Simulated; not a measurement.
# S vacancy in Al₂HgS₄: how the atoms around it move

An S vacancy in Al₂HgS₄, a crystal with space group Fd3̄m: neutral, in a supercell of 55 atoms. The atoms were relaxed with PBEsol.

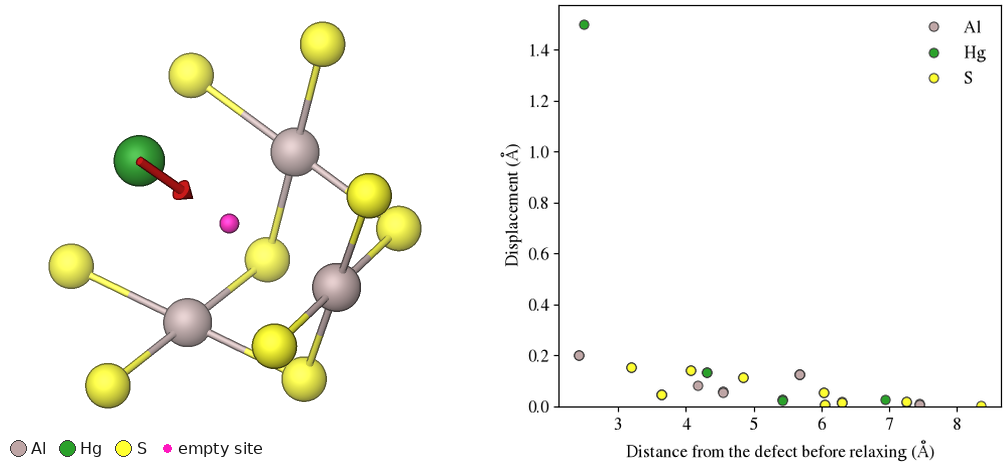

Left: the surroundings of the defect before relaxing, with arrows that show the displacements. Right: how far each atom moves.

The nearest neighbours of the empty site are three Al and one Hg. Some of them move toward it and others away: Al from 2.42 Å to 2.62 Å; Hg from 2.49 Å to 0.99 Å. The largest displacement is 1.50 Å; beyond 5.1 Å, half the shortest distance between a defect and its periodic image, no atom moves by more than 0.13 Å.

Run time: 37 s on 4 threads of Arm Neoverse V2, shared host (relaxation of atoms, PBEsol, Al16Hg8S31, 55 atoms, k-mesh 1×1×1, cutoff 420 eV).
